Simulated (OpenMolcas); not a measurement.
# Ce³⁺: multiconfigurational calculation

Ce³⁺, among 6 point charges of −1.5 e at 3.08 Å, octahedron (Oh), whose field is part of the energies. Computed at this level: state-averaged SS-CASPT2, IPEA shift 0.25, imaginary shift 0.1 hartree, closed shells 5s 5p correlated, active space 1 electron in the shell 4f, basis ANO-RCC-VDZP, DKH2 scalar Hamiltonian, spin-orbit coupling by RASSI with atomic mean-field integrals (OpenMolcas).

### The input
```
&GATEWAY
Coord
1

Ce 0.0 0.0 0.0
Basis=ANO-RCC-VDZP
Group=XYZ
NoMove
AngMom=0.0 0.0 0.0
AMFI
XField
3 Angstrom 0
3.080000 0.000000 0.000000 -1.500000
0.000000 3.080000 0.000000 -1.500000
0.000000 0.000000 3.080000 -1.500000
&SEWARD
&RASSCF
FileOrb=start.orb
Symmetry=2
Spin=2
nActEl=1 0 0
Inactive=15 12
Ras2=0 7
CIRoot=7 7 1
SDav=7
CIMx=300
Iter=120 100
PrWF=0.3
OrbListing=Nothing
MaxOrb=0
>>> COPY $Project.JobIph JOB001
&RASSI
NrOfJobIphs=1 7
1 2 3 4 5 6 7
IphNames
JOB001
EJob
SpinOrbit
DIPRint=1.0
SOCoupling=1000.0
Subsets=2
Property=9
'ANGMOM' 1 'ANGMOM' 2 'ANGMOM' 3 'MLTPL  1' 1 'MLTPL  1' 2 'MLTPL  1' 3
'AMFI' 1 'AMFI' 2 'AMFI' 3
SOProperty=3
'ANGMOM' 1 'ANGMOM' 2 'ANGMOM' 3
>>> COPY JOB001 $Project.JobIph
&CASPT2
Multistate=7 1 2 3 4 5 6 7
NoMult
Frozen=14 9
IPEA=0.25
Imaginary=0.1
MaxIter=60
WThr=0.0 0.3 0.05
PrWF=0.5
NoMix
```

The file start.orb holds starting orbitals from an earlier step. A driver script formed the levels outside the program, from RASSI's spin-orbit matrix and the CASPT2 energies (for multi-state variants, the effective Hamiltonian), averaged over the components of each term or state. The log and the time are those of the CASPT2 step.

Launched with:
```bash
OMP_NUM_THREADS=1 MOLCAS_MEM=2252 MOLCAS_PROJECT=a pymolcas a.inp > a.log  # once for each step of the input, in one work folder
```

### The program's output (extracts)
```
--- CASPT2 ---
Orbital specifications:
      -----------------------

      Symmetry species                           1   2
                                                ag  au
      Frozen orbitals                           14   9
      Inactive orbitals                          1   3
      Active orbitals                            0   7
      Secondary orbitals                        21  13
      Deleted orbitals                           0   0
      Number of basis functions                 36  32
Type of calculation                        SS-CASPT2
      Fock operator                              state-specific
      IPEA shift                                 0.25
      Real shift                                 0.00
      Imaginary shift                            0.10
      The input orbitals will be transformed to quasi-canonical
Reference energy:       -8856.6891126999
      E2 (Non-variational):      -0.1700738576
      Shift correction:          -0.0001726611
      E2 (Variational):          -0.1702465187
      Total energy:           -8856.8593592186
      Residual norm:              0.0000004761
      Reference weight:           0.95005
      Contributions to the CASPT2 correlation energy
      Active & Virtual Only:          0.0000000000
      One Inactive Excited:          -0.0249728252
      Two Inactive Excited:          -0.1451010324
Reference energy:       -8856.6882697214
      E2 (Non-variational):      -0.1707505042
      Shift correction:          -0.0001765847
      E2 (Variational):          -0.1709270889
      Total energy:           -8856.8591968103
      Residual norm:              0.0000005706
      Reference weight:           0.94953
      Contributions to the CASPT2 correlation energy
      Active & Virtual Only:          0.0000000000
      One Inactive Excited:          -0.0256279024
      Two Inactive Excited:          -0.1451226019
::    CASPT2 Root  1     Total energy:  -8856.85935922
::    CASPT2 Root  2     Total energy:  -8856.85919681
::    CASPT2 Root  3     Total energy:  -8856.85926107
::    CASPT2 Root  4     Total energy:  -8856.85925999
::    CASPT2 Root  5     Total energy:  -8856.85787953
::    CASPT2 Root  6     Total energy:  -8856.85787949
::    CASPT2 Root  7     Total energy:  -8856.85780940
```

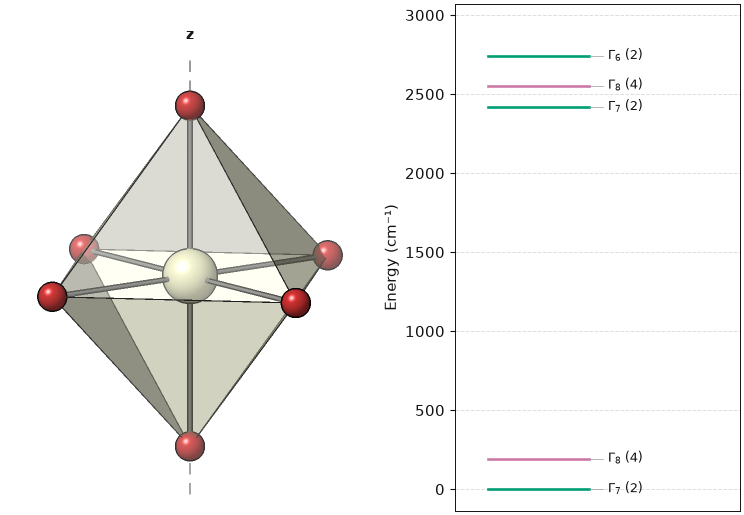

*Ce³⁺ (4f) among 6 point charges of −1.5 e at 3.08 Å, arranged as: octahedron (Oh), with its levels. Labels give the representation in O, Td, D4 or D3 as the site allows (double group for half-integer spin) where it could be assigned and, in brackets, the degeneracy; spin-free states, where drawn, share the zero of the spin-orbit levels.*

The ground level is Γ₇, a Kramers doublet, 100 % from states of spin multiplicity 2, effective J = 2.50, with |mJ| = 3/2 the largest share (83 %). Its principal g values are 1.42, 1.42 and 1.42, isotropic. The next level lies at 193 cm⁻¹ (Γ₈). The lowest J multiplet spreads over 193 cm⁻¹.

### Key numbers

| quantity | value |
| --- | --- |
| outcome | converged |
| energy of the lowest spin-free term | −8856.85936 hartree |
| energy of the lowest spin-orbit level | −8856.86560 hartree |
| CASPT2 correlation energy | −0.1702 hartree |
| largest spread among components of a term | 15.4 cm⁻¹ |
| lowest reference weight | 0.949 |
| hardware | 1 CPU thread, shared host |
| wall time | 1.5 s |

### Remarks

Limits: point charges have no covalency.
